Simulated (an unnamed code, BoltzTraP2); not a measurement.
# Carriers in RbGdS2

How do electrons and holes move in RbGdS2? Find the band edges, their curvature and the transport coefficients against doping.

Main program and level: unnamed code; DFT PBEsol+U, scalar-relativistic, plane waves, PAW.

## (1) The starting structure

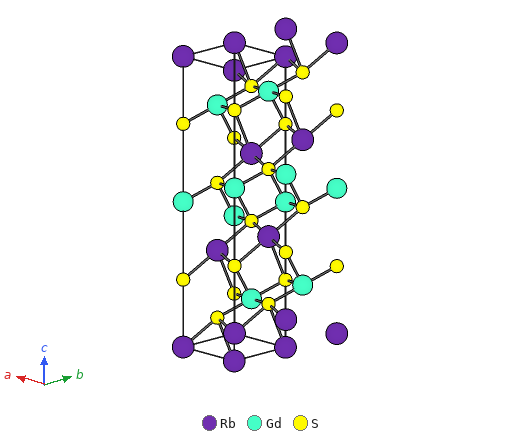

The cell as given, from a free direction (rubidium purple, gadolinium teal, sulfur yellow). 1×2×1 cells are drawn. This picture shows the conventional cell, with its axes. Bonds to atoms that aren't drawn are left out. Some periodic images of atoms are drawn too.

As a file:

```cif
data_structure
_symmetry_space_group_name_H-M 'P 1'
_symmetry_Int_Tables_number 1
_cell_length_a 7.9937
_cell_length_b 7.9937
_cell_length_c 7.9937
_cell_angle_alpha 29.794
_cell_angle_beta 29.794
_cell_angle_gamma 29.794
_cell_volume 111.67
loop_
_atom_site_label
_atom_site_type_symbol
_atom_site_fract_x
_atom_site_fract_y
_atom_site_fract_z
_atom_site_occupancy
Rb1 Rb 0.00000 0.00000 0.00000 1
Gd2 Gd 0.50000 0.50000 0.50000 1
S3 S 0.23200 0.23200 0.23200 1
S4 S 0.76800 0.76800 0.76800 1
```

## (2) A first look on a coarse mesh

A cheap first run: it tells metal from semiconductor and sets the mesh and the occupations of what follows.

Input file input.yaml:

```yaml
crystal:
  lattice:
    - [2.055, 1.186455, 7.633333]
    - [-2.055, 1.186455, 7.633333]
    - [0.0, -2.37291, 7.633333]
  atoms:
    - { symbol: Rb, position: [1.0, 0.0, 0.0] }
    - { symbol: Gd, position: [0.5, 0.5, 0.5], spin: 7.0 }
    - { symbol: S, position: [0.232, 0.232, 0.232] }
    - { symbol: S, position: [0.768, 0.768, 0.768] }
kpoints:
  mp_grid: { grid: [6, 6, 6] }
hamiltonian:
  xc: pbesol
  hubbard: { sites: [{ species: Gd, l: f, u_eff: 6.0 }] }
scf:
  occupations: { method: gaussian, width: 0.05 }
output:
  forces: true
  stress: true
  eigenvalues: true
  populations: true
magnetization:
  spin_polarized: true
```

Started as:

```bash
dft run input.yaml --threads 2 --pin off --max-ram 5120MiB --backend cpu --events-out ev --progress --plain --runs-dir out
```

Numbers of over 12 decimals in the logs are rounded to 6 here.

What it wrote:

```text
basis.fft_grid_basis auto: the FFT boxes are laid along the combinations [[1, 0, -1], [0, 1, -1], [0, 0, 1]] of the cell's own vectors, 4.110, 4.110 and 7.994 Å long. The dense box has 30×30×54 points. Along the cell's own vectors, as sized, it would have 54×54×54, 3.24 times as many. Of the 12 symmetry operations that the crystal satisfies within crystal.symmetry.tolerance (time reversal apart; of a slab, those that [...]
Rb: projections on atomic orbitals take those of the free atom [Ar 3d10] 4s2 4p6 5s1, of charge +0.00 (hamiltonian.pseudopotentials.projection_atoms); the dataset's partial waves leave at most 2.5e-6 of an orbital's norm unspanned inside its sphere
Gd: projections on atomic orbitals take those of the free atom [Kr 4d10] 4f7 5s2 5p6 5d1 6s2, of charge +0.00 (hamiltonian.pseudopotentials.projection_atoms); the dataset's partial waves leave at most 2.5e-4 of an orbital's norm unspanned inside its sphere
S: projections on atomic orbitals take those of the free atom [Ne] 3s2 3p4, of charge +0.00 (hamiltonian.pseudopotentials.projection_atoms); the dataset's partial waves leave at most 1.6e-7 of an orbital's norm unspanned inside its sphere
Engine: dft, x86_64-unknown-linux-gnu
Pseudopotentials: kind: paw
Pseudopotential: Rb, paw, valence charge 9, recommended cutoff 420 eV (normal), Rb.paw
Pseudopotential: Gd, paw, valence charge 18, recommended cutoff 420 eV (normal), Gd.paw
Pseudopotential: S, paw, valence charge 6, recommended cutoff 420 eV (normal), S.paw
Functional definition: PBEsol
  exchange = pbesol_x
  correlation = pbesol_c
Crystal: 4 atoms, lattice volume = 111.668 Å³
Basis set: ecut = 420 eV, 2197 PW (Γ), FFT grids on a1−a3, a2−a3, a3, exchange–correlation on 60×60×108 points (8 copies of the dense FFT grid, shifted against one another)
Bands: 28, of which v1, the nominal top of the filled ones, is band 20 counted from 1 (19 counted from 0)
Symmetry: 12 space group operations
Space group: R-3m (ITA 166), of the structure as read, at distance tolerance 4.8e-5 Å
Magnetic group: BNS 166.97 (UNI 1327), of the structure as read, at distance tolerance 4.8e-5 Å
k-points: 32 of 216
Non-local potential: Rb, projectors of the file, l = 0: 3, l = 1: 2, l = 2: 2
Non-local potential: Gd, projectors of the file, l = 0: 3, l = 1: 2, l = 2: 2, l = 3: 3
Non-local potential: S, projectors of the file, l = 0: 2, l = 1: 2, l = 2: 2
PAW form: soft (Blöchl's): semilocal exchange-correlation on the pseudo side does not see the compensation charge
PAW frozen core: Rb, regenerated for the run's functional, and the local potential with it (the file was generated under x = pbe(κ = 0.804, μ = 0.219515), c = pbe(β = 0.066725))
PAW frozen core: Gd, regenerated for the run's functional, and the local potential with it (the file was generated under x = pbe(κ = 0.804, μ = 0.219515), c = pbe(β = 0.066725))
PAW frozen core: S, regenerated for the run's functional, and the local potential with it (the file was generated under x = pbe(κ = 0.804, μ = 0.219515), c = pbe(β = 0.066725))
PAW one-centre angular grid: Rb, 110 points (default); XC on 64 Gauss nodes
PAW one-centre angular grid: Gd, 590 points (default); XC on 64 Gauss nodes
PAW one-centre angular grid: S, 110 points (default); XC on 64 Gauss nodes
Initial density: superposition of atomic densities (chi_scale 0.1, normalization cell, long waves kept (reshape's long-wave potential 0.08 eV rms))
Starting moments: Σ|m| = 7 μB on 1 of 4 sites
Initial wavefunctions: pseudopotential atomic-orbital guess
Functional: x = pbesol(κ = 0.804, μ = 0.123457), c = pbesol(β = 0.046)
iter 1 solved again at ethr=1.53e-3 eV; its pass at ethr=3.10e-3 eV (dr2=5.97e-1 eV) is discarded
SCF iter   1: F=—  HF=-14221.350986 eV  |F-HF|=—  |Δ(HF+E_count)|=         —  Δρ=2.34e-2 (↑2.01e-2 ↓2.34e-2)  dr2=6.01e-1  dr2_m=3.33e-1  M=7.000 μB ∫|m|=7.061 μB  β_m=0.30  ethr=1.53e-3  ⟨swp⟩=1.0  Hψ=10443  notcnv=0
Mixer restart at iter 1: flushing history
preconditioner: auto → Resta (q_TF=auto, 2.290 Å⁻¹)  ε∞=4.3  [insulator: Δε(μ)=1.385 eV  Ē_g=10.953 eV  σ=0.050 eV  W_gap=1.00  n_scr=28 (ndim 8)  ℏωp=19.9 eV  f_vac=0.000  D(μ)=0.00/eV (n_scr^D=0)  ε∞_Penn≈4.3]
spin=Collinear: Resta preconditioning applied to the charge; magnetization (m = ρ↑ − ρ↓) channel mixes plain (no charge-response kernel on spin).
SCF iter   2: F=—  HF=-14221.519563 eV  |F-HF|=—  |Δ(HF+E_count)|=   1.69e-1  Δρ=1.94e-2 (↑1.40e-2 ↓1.94e-2)  dr2=3.26e-1  dr2_m=2.05e-1  M=7.000 μB ∫|m|=7.098 μB  β_m=0.65  ethr=1.53e-3  ⟨swp⟩=1.5  Hψ=2037  notcnv=0
SCF iter   3: F=—  HF=-14222.108184 eV  |F-HF|=—  |Δ(HF+E_count)|=   5.89e-1  Δρ=3.67e-3 (↑3.67e-3 ↓1.90e-3)  dr2=2.87e-2  dr2_m=2.46e-3  M=7.000 μB ∫|m|=7.187 μB  β_m=0.62  ethr=8.36e-4  ⟨swp⟩=3.4  Hψ=4452  notcnv=0  defer=35
SCF iter   4: F=—  HF=-14222.076840 eV  |F-HF|=—  |Δ(HF+E_count)|=   3.13e-2  Δρ=1.72e-3 (↑1.72e-3 ↓1.60e-3)  dr2=3.10e-3  dr2_m=1.97e-3  M=7.000 μB ∫|m|=7.188 μB  β_m=0.62  ethr=7.37e-5  ⟨swp⟩=3.5  Hψ=4328  notcnv=0  defer=42
SCF iter   5: F=—  HF=-14222.082185 eV  |F-HF|=—  |Δ(HF+E_count)|=   5.35e-3  Δρ=4.83e-4 (↑4.83e-4 ↓4.56e-4)  dr2=1.10e-3  dr2_m=5.71e-6  M=7.000 μB ∫|m|=7.186 μB  β_m=0.81  ethr=7.95e-6  ⟨swp⟩=2.0  Hψ=3202  notcnv=0  defer=42
SCF iter   6: F=—  HF=-14222.083216 eV  |F-HF|=—  |Δ(HF+E_count)|=   1.03e-3  Δρ=1.24e-4 (↑1.08e-4 ↓1.24e-4)  dr2=9.43e-5  dr2_m=2.70e-6  M=7.000 μB ∫|m|=7.188 μB  β_m=0.90  ethr=2.82e-6  ⟨swp⟩=2.0  Hψ=3270  notcnv=0  defer=43
SCF iter   7: F=—  HF=-14222.083343 eV  |F-HF|=—  |Δ(HF+E_count)|=   1.27e-4  Δρ=8.47e-5 (↑2.10e-5 ↓8.47e-5)  dr2=1.49e-5  dr2_m=1.52e-6  M=7.000 μB ∫|m|=7.188 μB  β_m=0.95  ethr=2.42e-7  ⟨swp⟩=2.0  Hψ=3041  notcnv=0  defer=43
SCF iter   8: F=—  HF=-14222.083357 eV  |F-HF|=—  |Δ(HF+E_count)|=   1.39e-5  Δρ=1.07e-5 (↑9.78e-6 ↓1.07e-5)  dr2=4.08e-7  dr2_m=2.02e-9  M=7.000 μB ∫|m|=7.188 μB  β_m=0.98  ethr=3.82e-8  ⟨swp⟩=2.0  Hψ=3029  notcnv=0  defer=43
SCF iter   9: F=—  HF=-14222.083357 eV  |F-HF|=—  |Δ(HF+E_count)|=   3.45e-7  Δρ=3.09e-6 (↑2.18e-6 ↓3.09e-6)  dr2=4.33e-8  dr2_m=1.96e-9  M=7.000 μB ∫|m|=7.188 μB  β_m=0.99  ethr=1.05e-9  ⟨swp⟩=2.3  Hψ=2851  notcnv=0  defer=43
iter 10 met the thresholds in force, and the SCF goes on: an eigenvalue changes by 0.60 meV, over its tolerance of 0.50 meV (output.eigenvalues, Limitations)
SCF iter  10: F=-14222.083357 eV  HF=-14222.083357 eV  |F-HF|=6.56e-9  |Δ(HF+E_count)|=   3.75e-8  Δρ=1.65e-6 (↑4.18e-7 ↓1.65e-6)  dr2=5.55e-9  dr2_m=6.77e-10  M=7.000 μB ∫|m|=7.188 μB  β_m=0.99  ethr=1.11e-10  ⟨swp⟩=6.8  Hψ=7735  notcnv=0
SCF iter  11: F=-14222.083357 eV  HF=-14222.083357 eV  |F-HF|=1.46e-11  |Δ(HF+E_count)|=   1.57e-9  Δρ=1.42e-7 (↑1.37e-7 ↓1.42e-7)  dr2=2.07e-10  dr2_m=1.24e-12  M=7.000 μB ∫|m|=7.188 μB  ethr=1.42e-11  ⟨swp⟩=1.2  Hψ=5092  notcnv=0
SCF 1 converged in 11 iterations: F = -14222.083357 eV  dr2 = 2.07e-10
  greatest PAW one-centre occupation: 0.998 electrons in one spin orbital (limit 2), on the Gd atom at site 1 (counted from 0), in its partial waves of l = 0
SCF converged after 11 iterations
an eigenvalue changed by more than its tolerance at an iteration that met the thresholds in force, so the SCF went on 1 time: the last check found none over its tolerance
Magnetization: 7.0000 μB (23.0000 up, 16.0000 down)
Absolute magnetization: 7.1875 μB (∫|ρ↑−ρ↓|, with the PAW one-centre terms)
Spin contamination: 0.0110 ħ² per cell (⟨S²⟩ above its minimum at these occupations)
Per-site moments (μB) at R_I (Å): [(-0.00171484, 1.369076), (6.986274, 1.157143), (-0.038420, 1.157143), (-0.038420, 1.157143)]
Free energy (F): -14222.083357 eV
Harris-Foulkes:  -14222.083357 eV  (|F-HF|=1.46e-11)
Internal energy: -14222.083357 eV  (E = F + TS)
E sigma→0 (E₀):  -14222.083357 eV
Fermi energy:    7.322615 eV
--- Per-component energies (eV) ---
  E_band       = -179.850491
  E_kinetic    = 810.751062
  E_local      = -3649.962809  (includes V_loc(G=0)·N_el)
  E_nonlocal   = 520.554649
  E_hartree    = 1438.898711
  E_xc         = -555.313564
  E_vxc        = -566.189603  (∫ρ·V_xc dr)
  E_hubbard    = 0.112066  (on-site DFT+U / exact-exchange correction)
  E_vhub       = -20.872684  (the Hubbard potential's part of the band-sum identity)
  E_paw        = -10083.084163  (= ΣΔE_a)
  E_vpaw       = -151.928443  (= ΣTr[D̂ρ^β])
  E_aug_tail   = 0.000002  (compensation charges beyond the density's cutoff)
  E_ewald      = -2704.948051
  E_core_change = 0.908740  (= ΣΔE_core)
  E_smearing   = -0.000000  (= −TS)
  E_closure    = 0.000000  (closes the sum)
  Σ components = -14222.083357   (vs F -14222.083357, Δ=0.00e0)
--- Forces (eV/Å), atoms counted from 1 ---
  atom   1  Rb     0.00000000     0.00000000    -0.00000000
  atom   2  Gd     0.00000000     0.00000000    -0.00000000
  atom   3  S      0.00000000    -0.00000000    -0.17899161
  atom   4  S      0.00000000     0.00000000     0.17899161
  max |Σ_I F_I| component: 2.78e-17 eV/Å
--- Stress (GPa, compression-positive) ---
       -1.630598       0.000000       0.000000
        0.000000      -1.630598      -0.000000
        0.000000      -0.000000      -1.533246
  P = ⅓ Tr σ = -1.5981 GPa (-15.981 kbar)
--- Band table (eV; the first three rows and the last of 64) ---
  k-point 0 ↑: bands = [... 16 lower, -0.4889, 3.4251, 4.5822, 4.5822, 6.1359, 6.3680, 6.3680, 9.4208, ... 4 higher]
  k-point 1 ↑: bands = [... 16 lower, -0.4998, 3.7264, 4.4336, 4.6948, 5.3847, 6.0573, 6.1190, 9.2097, ... 4 higher]
  k-point 2 ↑: bands = [... 16 lower, -0.5046, 3.8203, 4.2490, 4.7751, 4.8459, 5.6866, 5.7636, 8.8303, ... 4 higher]
  k-point 31 ↓: bands = [... 16 lower, 10.1585, 10.1585, 10.2265, 10.2526, 10.6645, 10.6645, 10.6711, 10.7673, ... 4 higher]
Occupation matrices written to <dir>
--- Löwdin populations: 4 sites ---
  site symbol       q [e]    m [muB]
     0     Rb      8.2489    -0.0018
     1     Gd     17.3649     7.0885
     2      S      6.6289    -0.0463
     3      S      6.6289    -0.0463
  spilling = 0.003293 (of n_electrons = 39.000000)
```

Run time: 18 s. Hardware: 2 threads of Intel Xeon Platinum 8259CL at 2.50GHz (Skylake/Cascade Lake), shared host; peak memory 0.65 GiB; 30 s of CPU time.

Numbers from this step:

```yaml
free_energy: -14222.0834 eV
magnetization: 7.000 μB
absolute_magnetization: 7.188 μB
site_moments: -0.001715, 6.986, -0.03842, -0.03842 μB
pressure: -1.598 GPa
energy_per_atom: -3555.5208 eV
volume_per_atom: 27.92 Å³
gap_by_spin: 1.910, 2.466 eV
vbm_k: 0, 0, 0
cbm_k: 0, -0.5, -0.5
gap_on_the_ground_state_mesh: 1.910 eV
direct_gap_on_the_ground_state_mesh: 2.541 eV
```

Site moment by atom:

```csv
atom,site moment (μB)
Rb1,0.00
Gd2,6.99
S3,-0.04
S4,-0.04
```

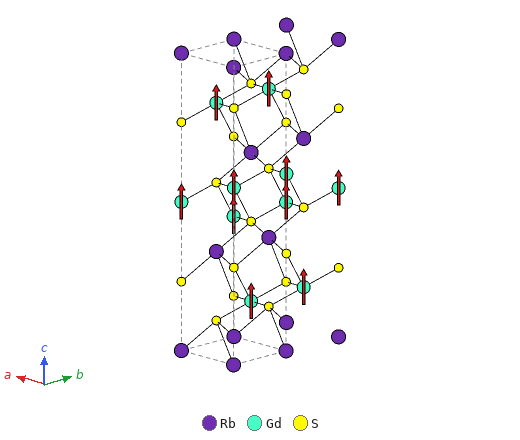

Site moment as arrows, the longest 6.99 μB. Up and down stand for the sign. Arrows give size and sign along the axis of quantisation, drawn up and down the page. Bonds to atoms that aren't drawn are left out. 1×2×1 conventional cells are drawn. Some periodic images of atoms are drawn too.

Force by atom:

```csv
atom,x (eV/Å),y (eV/Å),z (eV/Å),size
Rb1,0.000,0.000,0.000,0.000
Gd2,0.000,0.000,0.000,0.000
S3,0.000,0.000,-0.179,0.179
S4,0.000,0.000,0.179,0.179
```

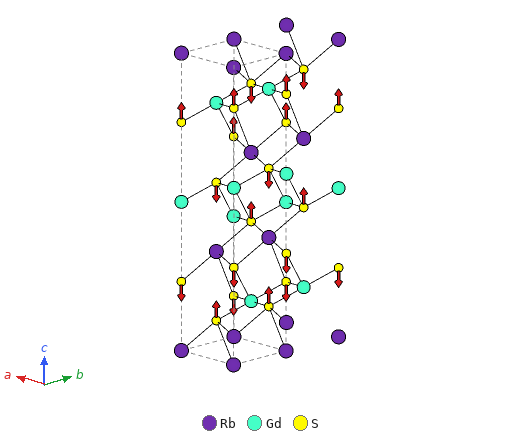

Force as arrows, the longest 0.179 eV/Å. Bonds to atoms that aren't drawn are left out. 1×2×1 conventional cells are drawn. Some periodic images of atoms are drawn too.

The cell starts stretched (-1.6 GPa), and the mesh shows a gap of 1.91 eV.

## (3) The cell as tabulated

The cell keeps its given size, so that the results do not carry the functional's error in volume. The ions relax in it.

input.yaml, the sections that differ from step 2:

```yaml
crystal:
  lattice:
    - [2.055, 1.186455, 7.633333]
    - [-2.055, 1.186455, 7.633333]
    - [0.0, -2.37291, 7.633333]
  atoms:
    - { symbol: Rb, position: [1.0, 0.0, 0.0] }
    - { symbol: Gd, position: [0.5, 0.5, 0.5], spin: 7.68 }
    - { symbol: S, position: [0.232, 0.232, 0.232] }
    - { symbol: S, position: [0.768, 0.768, 0.768] }
kpoints:
  mp_grid: { grid: [9, 9, 9] }
scf:
  occupations: { method: gaussian, width: 0.02 }
relax:
  adjacent_minimum: "off"
  f_tol: 0.001
  max_steps: 60
# hamiltonian, output, magnetization: as in step 2
```

What it wrote:

```text
Warning: output.stress: scf.convergence.dr2_threshold = 1e-9 eV (the default of a walk held to its f_tol) is looser than the 4e-10 eV advised for a printed stress (1e-10 eV for each atom of the cell: 4). What an SCF threshold leaves in a stress goes as its square root, and in the free energy as the threshold itself, and one threshold admits the most on a small cell: [figures from the program's tests cut] Every solve  [...]
[...]
Crystal: 4 atoms, lattice volume = 111.668 Å³
Basis set: ecut = 420 eV, 2197 PW (Γ), FFT grids on a1−a3, a2−a3, a3, exchange–correlation on 60×60×108 points (8 copies of the dense FFT grid, shifted against one another)
Bands: 29, of which v1, the nominal top of the filled ones, is band 20 counted from 1 (19 counted from 0)
Symmetry: 12 space group operations
[...]
k-points: 85 of 729
[...]
Starting moments: Σ|m| = 7.68 μB on 1 of 4 sites
[...]
SCF iter  12: F=-14222.084638 eV  HF=-14222.084638 eV  |F-HF|=3.64e-12  |Δ(HF+E_count)|=  5.64e-11  Δρ=2.92e-8 (↑2.92e-8 ↓2.67e-8)  dr2=4.87e-12  dr2_m=4.72e-14  M=7.000 μB ∫|m|=7.189 μB  ethr=1.00e-12  ⟨swp⟩=1.0  Hψ=10868  notcnv=0
SCF 1 converged in 12 iterations: F = -14222.084638 eV  dr2 = 4.87e-12
[...]
relax step   1: F+E_penalty+E_count = -14222.08463828 eV  Δ(F+E_penalty+E_count) = +0.000e0 eV  max|allowed force component| = 1.786e-1 eV/Å  Δτ_max = 0.0000 Å  (12 SCF iters, dr2 threshold 1.00e-7 eV, accepted)
[...]
Starting moments: Σ|m| = 7.68 μB on 1 of 4 sites; this step starts from the density that it was given
[...]
SCF iter   5: F=-14222.085231 eV  HF=-14222.085231 eV  |F-HF|=7.72e-8  |Δ(HF+E_count)|=   6.27e-7  Δρ=7.74e-6 (↑7.74e-6 ↓6.74e-6)  dr2=2.64e-7  dr2_m=4.99e-9  M=7.000 μB ∫|m|=7.181 μB  ethr=5.11e-9  ⟨swp⟩=10.2  Hψ=23368  notcnv=0
SCF 2 converged in 5 iterations: F = -14222.085231 eV  dr2 = 2.64e-7
relax step   2: F+E_penalty+E_count = -14222.08523122 eV  Δ(F+E_penalty+E_count) = -5.929e-4 eV  max|allowed force component| = 1.660e-1 eV/Å  Δτ_max = 0.0450 Å  (5 SCF iters, dr2 threshold 1.99e-6 eV, accepted)
SCF iter   1: F=—  HF=-14222.088917 eV  |F-HF|=—  |Δ(HF+E_count)|=         —  Δρ=2.67e-4 (↑2.67e-4 ↓2.42e-4)  dr2=5.47e-4  dr2_m=3.63e-6  M=7.000 μB ∫|m|=7.183 μB  β_m=0.30  ethr=1.40e-5  ⟨swp⟩=3.2  Hψ=13205  notcnv=0  defer=315
[...]
SCF iter   5: F=-14222.088819 eV  HF=-14222.088819 eV  |F-HF|=8.13e-9  |Δ(HF+E_count)|=   9.30e-8  Δρ=4.32e-6 (↑4.32e-6 ↓3.76e-6)  dr2=6.50e-8  dr2_m=1.94e-9  M=7.000 μB ∫|m|=7.184 μB  ethr=1.78e-9  ⟨swp⟩=2.4  Hψ=15312  notcnv=0
SCF 3 converged in 5 iterations: F = -14222.088819 eV  dr2 = 6.50e-8
relax step   3: F+E_penalty+E_count = -14222.08881903 eV  Δ(F+E_penalty+E_count) = -3.588e-3 eV  max|allowed force component| = 5.441e-4 eV/Å  Δτ_max = 0.0217 Å  (5 SCF iters, dr2 threshold 1.72e-6 eV, accepted)
[...]
SCF iter   4: F=-14222.088819 eV  HF=-14222.088819 eV  |F-HF|=3.87e-10  |Δ(HF+E_count)|=   4.69e-9  Δρ=2.18e-7 (↑2.18e-7 ↓2.08e-7)  dr2=4.02e-10  dr2_m=1.36e-12  M=7.000 μB ∫|m|=7.184 μB  ethr=2.56e-12  ⟨swp⟩=3.2  Hψ=18159  notcnv=0
SCF 4 converged in 4 iterations: F = -14222.088819 eV  dr2 = 4.02e-10
relax step   4: F+E_penalty+E_count = -14222.08881904 eV  Δ(F+E_penalty+E_count) = -1.681e-8 eV  max|allowed force component| = 5.351e-4 eV/Å  Δτ_max = 0.0000 Å  (4 SCF iters, accepted)
SCF converged after 4 iterations
Magnetization: 7.0000 μB (23.0000 up, 16.0000 down)
Absolute magnetization: 7.1843 μB (∫|ρ↑−ρ↓|, with the PAW one-centre terms)
[...]
Per-site moments (μB) at R_I (Å): [(-0.00157416, 1.375816), (6.983362, 1.152043), (-0.037827, 1.152043), (-0.037827, 1.152043)]
Free energy (F): -14222.088819 eV
[...]
Internal energy: -14222.088819 eV  (E = F + TS)
E sigma→0 (E₀):  -14222.088819 eV
Fermi energy:    7.367929 eV
[...]
--- Forces (eV/Å), atoms counted from 1 ---
  atom   1  Rb     0.00000000     0.00000000     0.00000000
  atom   2  Gd     0.00000000     0.00000000     0.00000000
  atom   3  S     -0.00000000    -0.00000000    -0.00053514
  atom   4  S      0.00000000     0.00000000     0.00053514
  max |Σ_I F_I| component: 2.31e-18 eV/Å
--- Stress (GPa, compression-positive) ---
       -1.330875       0.000000       0.000000
        0.000000      -1.330875      -0.000000
        0.000000      -0.000000      -1.163527
  P = ⅓ Tr σ = -1.2751 GPa (-12.751 kbar)
--- Band table (eV; the first three rows and the last of 170) ---
  k-point 0 ↑: bands = [... 16 lower, -0.4196, 3.4304, 4.5390, 4.5390, 6.1511, 6.3840, 6.3840, 9.4411, ... 5 higher]
  k-point 1 ↑: bands = [... 16 lower, -0.4256, 3.5773, 4.4672, 4.5964, 5.8490, 6.1622, 6.2223, 9.3610, ... 5 higher]
  k-point 2 ↑: bands = [... 16 lower, -0.4363, 3.8758, 4.3362, 4.7262, 4.9906, 5.9130, 6.0956, 9.1143, ... 5 higher]
  k-point 84 ↓: bands = [... 16 lower, 9.7295, 10.3198, 10.3874, 10.6223, 10.7174, 10.7290, 10.7503, 10.8436, ... 5 higher]
Occupation matrices written to <dir>
--- Relaxed structure (4 steps of the walk, 4 accepted, 0 SCFs on fresh bases) ---
  F+E_penalty+E_count = -14222.08881904 eV   max|allowed force component| = 5.351e-4 eV/Å
  atoms:
    - { symbol: Rb, position: [1.0, -5.551115123125783e-17, 0.0] }
    - { symbol: Gd, position: [0.500000, 0.500000, 0.500000] }
    - { symbol: S, position: [0.230982, 0.230982, 0.230982] }
    - { symbol: S, position: [0.769018, 0.769018, 0.769018] }
--- Löwdin populations: 4 sites ---
  site symbol       q [e]    m [muB]
     0     Rb      8.2488    -0.0017
     1     Gd     17.3794     7.0867
     2      S      6.6220    -0.0455
     3      S      6.6220    -0.0455
  spilling = 0.003279 (of n_electrons = 39.000000)
```

It took 87 s on 2 threads; peak memory 0.97 GiB; 2.7 min of CPU time.

The steps of the relaxation:

```csv
step,energy less that of the first step (eV),largest force component (eV/Å)
1,0.0000,0.1786
2,-0.0006,0.1660
3,-0.0042,0.0005
4,-0.0042,0.0005
```

The run keeps the 12 symmetry operations that it works with, so distortions that break them were not tested.

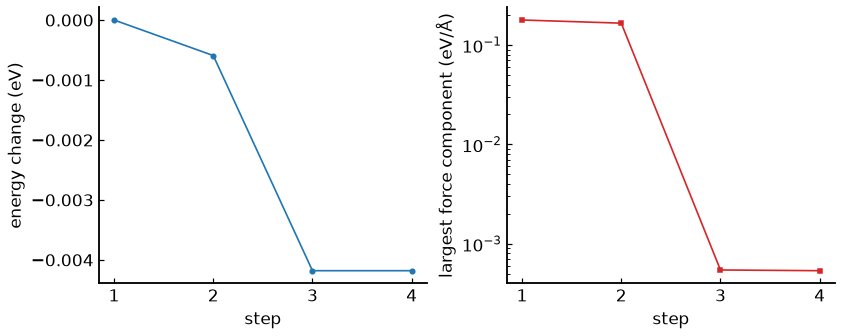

Energy and largest force along the relaxation.

The atoms that moved most (Å):

```csv
atom,dx,dy,dz,length
S3,0.000,0.000,-0.023,0.023
S4,0.000,0.000,0.023,0.023
```

Final coordinates:

```xyz
4
Lattice="2.0550 1.1865 7.6333 -2.0550 1.1865 7.6333 0.0000 -2.3729 7.6333" Properties=species:S:1:pos:R:3 pbc="T T T"
Rb    2.0550    1.1865    7.6333
Gd    0.0000    0.0000   11.4500
S     0.0000    0.0000    5.2895
S     0.0000    0.0000   17.6105
```

Numbers from this step:

```yaml
free_energy: -14222.0888 eV
absolute_magnetization: 7.184 μB
site_moments: -0.001574, 6.983, -0.03783, -0.03783 μB
pressure: -1.275 GPa
energy_per_atom: -3555.5222 eV
gap_by_spin: 1.968, 2.523 eV
cbm_k: 0.1111, -0.4444, -0.4444
gap_on_the_ground_state_mesh: 1.968 eV
direct_gap_on_the_ground_state_mesh: 2.578 eV
```

The relaxation ends 1.0 meV an atom lower, with a largest force component of 5.3e-4 eV/Å.

(Part 1 of 3 ends here.)

[Launcher and loader lines and one remark on files are left out of these logs.]

[Logs are printed without paths, hosts, clocks, repeated set-up lines and the standing remarks that a program may print on its own settings, such as how far it seeks lower states.]

[Hosts, paths, dates, database ids (printed as entryN), source tags and the programs' standing remarks are cut or masked in the printed files.]
